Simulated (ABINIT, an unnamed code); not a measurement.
# GaP (F-43m): elastic constants by linear response, part 2 of 4

Aim: elastic and dielectric response of GaP (F-43m).

ABINIT 10.8.3; DFT LDA, scalar-relativistic, plane waves, PseudoDojo norm-conserving pseudopotentials.

So far, gap on the k-mesh (eV): step 2 (a first look) 1.50; step 5 (the gap at rest) 1.39. The relaxed cell has a = 5.388 Å (conventional setting).

## Step 6: Zone-centre response

The derivative of the wavefunctions by k comes first, since the response to a field is built on it; then the field and the displacements that symmetry doesn't supply are solved at q = 0. Strain perturbations add the elastic and piezoelectric tensors.

It reads the wavefunctions written in step 4.

dfpt_gamma.abi

```
ndtset 2

# common to the responses
getwfk_filepath "gso_WFK"
kptopt 2
nqpt 1
qpt 0.0 0.0 0.0
asr 0
chneut 0

# d/dk
rfelfd1 2
rfdir1 1 1 1
iscf1 -3
tolwfr1 1.0d-20

# displacements, field, strain
rfphon2 1
rfatpol2 1 2
rfdir2 1 1 1
rfelfd2 3
getddk2 1
rfstrs2 3
tolvrs2 1.0d-10
prtwf2 0

# basis, mesh and filling
ecut 44.0
ecutsm 3.0
ngkpt 6 6 6
nshiftk 4
shiftk 
    0.5 0.5 0.5
    0.5 0.0 0.0
    0.0 0.5 0.0
    0.0 0.0 0.5
istwfk *1
occopt 1
nband 9
nstep 100
diemac 9.0
prtebands 0
prtgsr 0
useylm 1

# cell and atoms
acell 7.199113972 7.199113972 7.199113972
rprim 
    -0.7071067812 0.0 0.7071067812
    0.0 0.7071067812 0.7071067812
    -0.7071067812 0.7071067812 0.0
ntypat 2
znucl 31 15
natom 2
typat 1 2
xred 
    0.0 0.0 0.0
    0.25 0.25 0.25
pp_dirpath "./pseudo"
pseudos "Ga.upf, P.upf"
```

Started as:

```sh
$ OMP_NUM_THREADS=1 mpirun -n 4 abinit dfpt_gamma.abi > dfpt_gamma.log
```

Numbers of over 12 decimals in the logs are rounded to 6 here.

dfpt_gamma.abo, the main output file:

```text
[banners, grids, parts of the stress and lines that vanish by symmetry left out]
- input  file    -> dfpt_gamma.abi
- output file    -> dfpt_gamma.abo
- root for input  files -> dfpt_gammai
[...]
DATASET    1 : space group F-4 3 m (#216); Bravais cF (face-center cubic)
[...]
nfft =       91125          nkpt =         432
[...]
DATASET    2 : space group F-4 3 m (#216); Bravais cF (face-center cubic)
[...]
nfft =       91125          nkpt =         432
[...]
== DATASET  1 ==================================================================
[...]
cutoff_energies: {ecut:  44.0, pawecutdg:  -1.0, }
[...]
- 15.00000   5.00000  180309                  znucl, zion, pspdat
[...]
Perturbation : derivative vs k along direction   1
[...]
-ETOT  1  -42.835289094419     -4.284E+01 1.365E+00 0.000E+00
 ETOT  2  -42.990511426578     -1.552E-01 7.383E-02 0.000E+00
 ETOT  3  -42.993910930646     -3.400E-03 5.103E-03 0.000E+00
 ETOT  4  -42.994081844567     -1.709E-04 6.353E-04 0.000E+00
 ETOT  5  -42.994094066134     -1.222E-05 5.553E-05 0.000E+00
[...]
At SCF step   22   max residual=  1.00E-20 < tolwfr=  1.00E-20 =>converged.
[...]
Perturbation : derivative vs k along direction   2
[...]
-ETOT  1  -42.835289094121     -4.284E+01 1.365E+00 0.000E+00
[...]
At SCF step   22   max residual=  1.00E-20 < tolwfr=  1.00E-20 =>converged.
[...]
Perturbation : derivative vs k along direction   3
[...]
-ETOT  1  -42.835289093823     -4.284E+01 1.365E+00 0.000E+00
[...]
At SCF step   22   max residual=  1.00E-20 < tolwfr=  1.00E-20 =>converged.
[...]
1        1       1.8447651037    0.0000000000
     1        2      -0.9223825519    0.0000000000
     1        3      -0.9223825519   -0.0000000000
     2        1      -0.9223825519    0.0000000000
     2        2       1.8447651037   -0.0000000000
     2        3       0.9223825519   -0.0000000000
     3        1      -0.9223825519   -0.0000000000
     3        2       0.9223825519   -0.0000000000
     3        3       1.8447651037    0.0000000000
[...]
== DATASET  2 ==================================================================
[...]
cutoff_energies: {ecut:  44.0, pawecutdg:  -1.0, }
[...]
Perturbation : displacement of atom   1   along direction   1
[...]
-ETOT  1   23.818734855175     -3.102E+04 3.377E+01 1.292E+02
[...]
At SCF step   11       vres2   =  3.70E-11 < tolvrs=  1.00E-10 =>converged.
[...]
Perturbation : displacement of atom   2   along direction   1
[...]
-ETOT  1   6.141401     -1.808E+02 2.118E+00 1.088E+03
[...]
At SCF step   10       vres2   =  3.38E-11 < tolvrs=  1.00E-10 =>converged.
[...]
Perturbation : homogeneous electric field along direction   1
[...]
-ETOT  1  -220.18508014378     -2.202E+02 5.987E+01 5.895E+04
[...]
At SCF step   12       vres2   =  4.05E-11 < tolvrs=  1.00E-10 =>converged.
[...]
-ETOT  1   16.384150904299     -1.600E+02 1.535E+00 4.542E+04
[...]
At SCF step   11       vres2   =  6.94E-11 < tolvrs=  1.00E-10 =>converged.
[...]
-ETOT  1   16.387303273227     -1.600E+02 1.535E+00 4.543E+04
[...]
-ETOT  1   16.386637945174     -1.600E+02 1.606E+00 4.543E+04
[...]
-ETOT  1   3.923219     -1.045E+02 3.488E-01 1.585E+04
[...]
-ETOT  1   3.922827     -1.045E+02 3.488E-01 1.585E+04
[...]
At SCF step   10       vres2   =  1.48E-11 < tolvrs=  1.00E-10 =>converged.
[...]
-ETOT  1   3.922948     -1.045E+02 3.488E-01 1.585E+04
[...]
ETOT  9  0.863693     -1.644E-10 3.393E-10 4.155E-09
 ETOT 10  0.863693     -1.168E-11 1.831E-11 1.460E-11
 At SCF step   10       vres2   =  1.46E-11 < tolvrs=  1.00E-10 =>converged.
[...]
Dielectric tensor, in cartesian coordinates,
[...]
1    4   1    4        10.7631662128        -0.0000000000
   1    4   2    4        -0.0000000000        -0.0000000000
   1    4   3    4        -0.0000000000        -0.0000000000
   2    4   1    4        -0.0000000000        -0.0000000000
   2    4   2    4        10.7631662128        -0.0000000000
   2    4   3    4         0.0000000000        -0.0000000000
   3    4   1    4        -0.0000000000        -0.0000000000
   3    4   2    4         0.0000000000        -0.0000000000
   3    4   3    4        10.7631662128        -0.0000000000
  Effective charges, in cartesian coordinates,
[...]
1    1   1    4         2.0463849575         0.0000000000
   2    1   1    4        -0.0000000000         0.0000000000
   3    1   1    4         0.0000000000         0.0000000000
   1    2   1    4        -2.0550101855         0.0000000000
   2    2   1    4         0.0000000000         0.0000000000
[...]
Effective charges, in cartesian coordinates,
[...]
Rigid-atom elastic tensor , in cartesian coordinates,
[...]
Rigid-atom proper piezoelectric tensor, in cartesian coordinates,
[...]
2    4   2    6         0.0135123672         0.0000000000
   2    4   3    6         0.0000000000         0.0000000000
   3    4   1    5        -0.0000000000         0.0000000000
   3    4   2    5         0.0000000000         0.0000000000
   3    4   3    5         0.0000000000         0.0000000000
   3    4   1    6         0.0000000000         0.0000000000
   3    4   2    6         0.0000000000         0.0000000000
   3    4   3    6         0.0135123691         0.0000000000
  Phonon wavevector (reduced coordinates) :  0.00000  0.00000  0.00000
 Phonon energies in Hartree :
[...]
Phonon frequencies in cm-1    :
-  8.431575E-01  8.431576E-01  8.431577E-01  3.651007E+02  3.651007E+02
-  3.651007E+02
  Phonon at Gamma, with non-analyticity in the
[...]
Phonon energies in Hartree :
[...]
Phonon frequencies in cm-1    :
-  8.431575E-01  8.431576E-01  8.859358E-01  3.651007E+02  3.651007E+02
-  3.953046E+02
  Phonon at Gamma, with non-analyticity in the
[...]
Phonon energies in Hartree :
[...]
Phonon frequencies in cm-1    :
-  8.431575E-01  8.431577E-01  8.859357E-01  3.651007E+02  3.651007E+02
-  3.953046E+02
  Phonon at Gamma, with non-analyticity in the
[...]
Phonon energies in Hartree :
[...]
Phonon frequencies in cm-1    :
-  8.431576E-01  8.431577E-01  8.859356E-01  3.651007E+02  3.651007E+02
-  3.953046E+02
[...]
fcart2     0.0000000000E+00  0.0000000000E+00  0.0000000000E+00
           strten2     0.0000000000E+00  0.0000000000E+00  0.0000000000E+00
================================================================================
```

This step gave:

```
miss of the charge sum rule                                       : 0.008625 e
largest acoustic frequency at the zone centre before the sum rule : 0.84 cm⁻¹
highest optical zone-centre mode (no LO-TO term)                  : 365.1 cm⁻¹
lowest optical zone-centre mode                                   : 365.1 cm⁻¹
mean high-frequency dielectric constant                           : 10.76
largest Born charge in size (third of the trace)                  : 2.055 e
```

Born charge (rows field, columns displacement), before the sum rule (e), principal values of the symmetric part by kind of site:

```
atom  atoms with these values    low  middle   high   mean
 Ga1                        1   2.05    2.05   2.05   2.05
  P2                        1  -2.06   -2.06  -2.06  -2.06
```

In full for P2:

```
-2.06  0.00  0.00
 0.00 -2.06  0.00
 0.00  0.00 -2.06
```

High-frequency dielectric tensor:

```
10.76  0.00  0.00
 0.00 10.76  0.00
 0.00  0.00 10.76
```

The acoustic modes at Γ come out as far as 0.8 cm⁻¹ from zero, where they should vanish, a small numerical error; the Born charges miss their sum rule by 0.0086 e, which is good.

## Step 7: Zone-centre analysis

anaddb reads the merged derivatives, imposes the acoustic sum rule and charge neutrality, and adds the LO-TO term along chosen directions. Relaxed-ion constants follow from the clamped ones, the internal strain and the force constants.

anaddb.abi

```
ddb_filepath "gamma_DDB"
output_file "anaddb.abo"
outdata_prefix "anaddb"
asr 1
chneut 1
enunit 2
eivec 1
nph1l 1
qph1l 0.0 0.0 0.0 1.0
dieflag 3
nph2l 3
qph2l 
    1.0 0.0 0.0 0.0
    0.0 0.0 1.0 0.0
    1.0 1.0 1.0 0.0
elaflag 3
instrflag 1
piezoflag 3
```

mrgddb.in

```
gamma_DDB
merged
2
dfpt_gammao_DS2_DDB
gso_DDB
```

Started as:

```sh
$ mrgddb < mrgddb.in > mrgddb.log
$ OMP_NUM_THREADS=1 anaddb anaddb.abi > anaddb.log
```

anaddb.abo, the main output file:

```text
[banners, grids, parts of the stress and lines that vanish by symmetry left out]
-outvars_anaddb: echo values of input variables ----------------------

 Flags :
[...]
Dielectric Tensor and Effective Charges
[...]
Effective charge tensors after
[...]
Phonon wavevector (reduced coordinates) :  0.00000  0.00000  0.00000
 Phonon energies in Hartree :
[...]
Phonon energies in meV     :
-  0.000000E+00  0.000000E+00  0.000000E+00  4.526667E+01  4.526667E+01
-  4.526667E+01
 Phonon frequencies in cm-1    :
-  0.000000E+00  0.000000E+00  0.000000E+00  3.651003E+02  3.651003E+02
-  3.651003E+02
 Phonon frequencies in Thz     :
-  0.000000E+00  0.000000E+00  0.000000E+00  1.094543E+01  1.094543E+01
-  1.094543E+01
 Phonon energies in Kelvin  :
-  0.000000E+00  0.000000E+00  0.000000E+00  5.252979E+02  5.252979E+02
-  5.252979E+02
[...]
-  1  0.00000000E+00  0.00000000E+00  2.33406096E-03
-     0.00000000E+00  0.00000000E+00  0.00000000E+00
-  2  0.00000000E+00  0.00000000E+00  2.33406099E-03
-     0.00000000E+00  0.00000000E+00  0.00000000E+00
[...]
-  1  0.00000000E+00  2.33406096E-03  0.00000000E+00
-     0.00000000E+00  0.00000000E+00  0.00000000E+00
-  2  0.00000000E+00  2.33406099E-03  0.00000000E+00
-     0.00000000E+00  0.00000000E+00  0.00000000E+00
[...]
-  1  2.33406096E-03  0.00000000E+00  0.00000000E+00
-     0.00000000E+00  0.00000000E+00  0.00000000E+00
-  2  2.33406099E-03  0.00000000E+00  0.00000000E+00
-     0.00000000E+00  0.00000000E+00  0.00000000E+00
[...]
-  1  0.00000000E+00  0.00000000E+00  1.55568314E-03
-     0.00000000E+00  0.00000000E+00  0.00000000E+00
-  2  0.00000000E+00  1.23925377E-07 -3.50189603E-03
-     0.00000000E+00  0.00000000E+00  0.00000000E+00
[...]
-  1  2.80938419E-07 -1.55568312E-03  0.00000000E+00
-     0.00000000E+00  0.00000000E+00  0.00000000E+00
-  2 -6.32402003E-07  3.50189598E-03  1.23930375E-07
-     0.00000000E+00  0.00000000E+00  0.00000000E+00
[...]
-  1  1.55568312E-03  2.80938854E-07  0.00000000E+00
-     0.00000000E+00  0.00000000E+00  0.00000000E+00
-  2 -3.50189598E-03 -6.32402983E-07  0.00000000E+00
-     0.00000000E+00  0.00000000E+00  0.00000000E+00
[...]
-     1         -0.000000    -0.000000    -0.000000     0.000000
-     2         -0.000000    -0.000000     0.000000     0.000000
-     3         -0.000000     0.000000    -0.000000     0.000000
-     4          0.000021    -0.000096     2.706641     2.706641
-     5          0.000489    -2.706641    -0.000096     2.706641
-     6          2.706641     0.000489    -0.000021     2.706641
[...]
-   1     Real    0.0000E+00  0.0000E+00  0.0000E+00  0.0000E+00  0.0000E+00  0.0000E+00  0.0000E+00
[...]
-   2     Real    0.0000E+00  0.0000E+00  0.0000E+00  0.0000E+00  0.0000E+00  0.0000E+00  0.0000E+00
[...]
-   3     Real    0.0000E+00  0.0000E+00  0.0000E+00  0.0000E+00  0.0000E+00  0.0000E+00  0.0000E+00
[...]
-   4     Real    0.0000E+00  1.3471E-13  1.0757E-04 -3.0102E-14  8.5063E-10 -3.8067E-09  1.0757E-04
[...]
-   5     Real    3.5081E-12  1.0757E-04  1.3472E-13 -1.9426E-08 -6.8747E-13  3.8068E-09  1.0757E-04
[...]
-   6     Real    1.0757E-04  3.5081E-12  0.0000E+00  1.9426E-08 -8.4994E-10 -1.5349E-13  1.0757E-04
[...]
Phonon at Gamma, with non-analyticity in the
[...]
Phonon energies in Hartree :
[...]
Phonon energies in meV     :
-  0.000000E+00  0.000000E+00  0.000000E+00  4.526667E+01  4.526667E+01
-  4.900565E+01
 Phonon frequencies in cm-1    :
-  0.000000E+00  0.000000E+00  0.000000E+00  3.651003E+02  3.651003E+02
-  3.952572E+02
 Phonon frequencies in Thz     :
-  0.000000E+00  0.000000E+00  0.000000E+00  1.094543E+01  1.094543E+01
-  1.184951E+01
 Phonon energies in Kelvin  :
-  0.000000E+00  0.000000E+00  0.000000E+00  5.252979E+02  5.252979E+02
-  5.686870E+02
[...]
-  1  0.00000000E+00  0.00000000E+00  2.33406096E-03
-     0.00000000E+00  0.00000000E+00  0.00000000E+00
-  2  0.00000000E+00  0.00000000E+00  2.33406099E-03
-     0.00000000E+00  0.00000000E+00  0.00000000E+00
[...]
Phonon at Gamma, with non-analyticity in the
[...]
Phonon energies in Hartree :
[...]
Phonon energies in meV     :
-  0.000000E+00  0.000000E+00  0.000000E+00  4.526667E+01  4.526667E+01
-  4.900565E+01
 Phonon frequencies in cm-1    :
-  0.000000E+00  0.000000E+00  0.000000E+00  3.651003E+02  3.651003E+02
-  3.952572E+02
 Phonon frequencies in Thz     :
-  0.000000E+00  0.000000E+00  0.000000E+00  1.094543E+01  1.094543E+01
-  1.184951E+01
 Phonon energies in Kelvin  :
-  0.000000E+00  0.000000E+00  0.000000E+00  5.252979E+02  5.252979E+02
-  5.686870E+02
[...]
Phonon at Gamma, with non-analyticity in the
[...]
Phonon energies in Hartree :
[...]
Phonon energies in meV     :
-  0.000000E+00  0.000000E+00  0.000000E+00  4.526667E+01  4.526667E+01
-  4.900565E+01
 Phonon frequencies in cm-1    :
-  0.000000E+00  0.000000E+00  0.000000E+00  3.651003E+02  3.651003E+02
-  3.952572E+02
 Phonon frequencies in Thz     :
-  0.000000E+00  0.000000E+00  0.000000E+00  1.094543E+01  1.094543E+01
-  1.184951E+01
 Phonon energies in Kelvin  :
-  0.000000E+00  0.000000E+00  0.000000E+00  5.252979E+02  5.252979E+02
-  5.686870E+02
[...]
-  1  0.00000000E+00 -2.33406095E-03  0.00000000E+00
-     0.00000000E+00  0.00000000E+00  0.00000000E+00
-  2  0.00000000E+00 -2.33406098E-03  0.00000000E+00
-     0.00000000E+00  0.00000000E+00  0.00000000E+00
[...]
-  1  2.33406096E-03  0.00000000E+00  0.00000000E+00
-     0.00000000E+00  0.00000000E+00  0.00000000E+00
-  2  2.33406099E-03  0.00000000E+00  0.00000000E+00
-     0.00000000E+00  0.00000000E+00  0.00000000E+00
[...]
-  1  2.30185379E-04  9.66728017E-04 -1.19691340E-03
-     0.00000000E+00  0.00000000E+00  0.00000000E+00
-  2 -5.18155171E-04 -2.17613787E-03  2.69429305E-03
-     0.00000000E+00  0.00000000E+00  0.00000000E+00
[...]
-  1  1.24917895E-03 -8.23935862E-04 -4.25243091E-04
-     0.00000000E+00  0.00000000E+00  0.00000000E+00
-  2 -2.81194460E-03  1.85470784E-03  9.57236761E-04
-     0.00000000E+00  0.00000000E+00  0.00000000E+00
[...]
Direction                     Dielectric constant
[...]
Elastic Tensor (clamped ion) (unit:10^2GP):
[...]
Elastic Tensor (relaxed ion) (unit:10^2GP):
[...]
Calculation of the tensor related to piezoelectric effetc
[...]
Proper piezoelectric constants (clamped ion) (unit:c/m^2)
[...]
Increase cutoff energy or k-points sampling.
[...]
Proper piezoelectric constants (relaxed ion) (unit:c/m^2)
[...]
0.00000000      0.12676005      0.00000000
     -0.00000000      0.00000000      0.12676012
-
```

Numbers from this step:

```yaml
mean_static_dielectric_constant: 12.61
highest_mode_moved_by_the_lo_to_term: 395.3 cm⁻¹
```

No LO-TO term; unit eigenvectors of the mass-weighted matrix, from anaddb's displacements. Modes at Γ, with each element's share of the kinetic energy:

```
mode  frequency (cm⁻¹)  symmetry  Ga %  P %
   1               0.0  acoustic    69   31
   2               0.0  acoustic    69   31
   3               0.0  acoustic    69   31
   4             365.1        T2    31   69
   5             365.1        T2    31   69
   6             365.1        T2    31   69
```

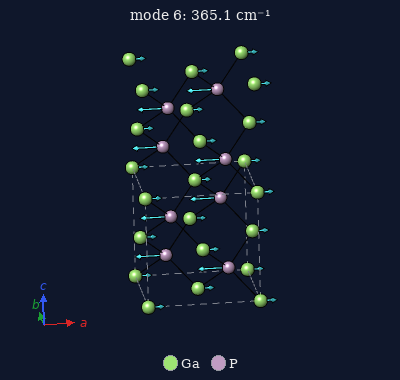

Displacement patterns of mode 6 at Γ; arrows are exaggerated. Bonds to atoms that aren't drawn are left out. 1×1×2 conventional cells are drawn. Some periodic images of atoms are drawn too.

Trace of the oscillator strength, degenerate modes summed. Lines of the infrared spectrum (strongest = 100):

```csv
position (cm⁻¹),lines merged,"IR intensity, relative"
365,3,100
```

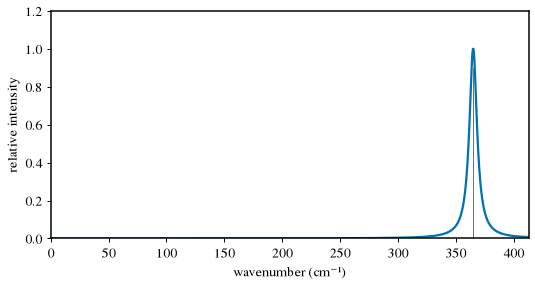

The infrared spectrum, broadened with Lorentzians of width 8 cm⁻¹; bars mark the lines.

Static dielectric tensor (ions relaxed, fixed cell):

```
12.61  0.00  0.00
 0.00 12.61  0.00
 0.00  0.00 12.61
```

C, clamped ions (GPa):

```
142.4  63.7  63.7   0.0   0.0   0.0
 63.7 142.4  63.7   0.0   0.0   0.0
 63.7  63.7 142.4   0.0   0.0   0.0
  0.0   0.0   0.0  96.3   0.0   0.0
  0.0   0.0   0.0   0.0  96.3   0.0
  0.0   0.0   0.0   0.0   0.0  96.3
```

C, relaxed ions (GPa):

```
142.4  63.7  63.7   0.0   0.0   0.0
 63.7 142.4  63.7   0.0   0.0   0.0
 63.7  63.7 142.4   0.0   0.0   0.0
  0.0   0.0   0.0  70.8   0.0   0.0
  0.0   0.0   0.0   0.0  70.8   0.0
  0.0   0.0   0.0   0.0   0.0  70.8
```

Piezoelectric e, clamped ions (C/m²). Tensor:

| field along | xx | yy | zz | yz | xz | xy |
| --- | --- | --- | --- | --- | --- | --- |
| x | 0 | 0 | 0 | 0.7731 | 0 | 0 |
| y | 0 | 0 | 0 | 0 | 0.7731 | 0 |
| z | 0 | 0 | 0 | 0 | 0 | 0.7731 |

Piezoelectric e, relaxed ions (C/m²). Tensor:

```
field along  xx  yy  zz      yz      xz      xy
          x   0   0   0  0.1268       0       0
          y   0   0   0       0  0.1268       0
          z   0   0   0       0       0  0.1268
```

The rule moves no optical mode by more than 0.1 cm⁻¹.

(Part 2 of 4 ends here.)

[Host names and launcher messages were left out of these logs when they were recorded.]

[Logs are printed without paths, hosts, clocks, repeated set-up lines and the standing remarks that a program may print on its own settings, such as how far it seeks lower states.]

[Hosts, paths, dates, database ids (printed as entryN), source tags and the programs' standing remarks are cut or masked in the printed files.]
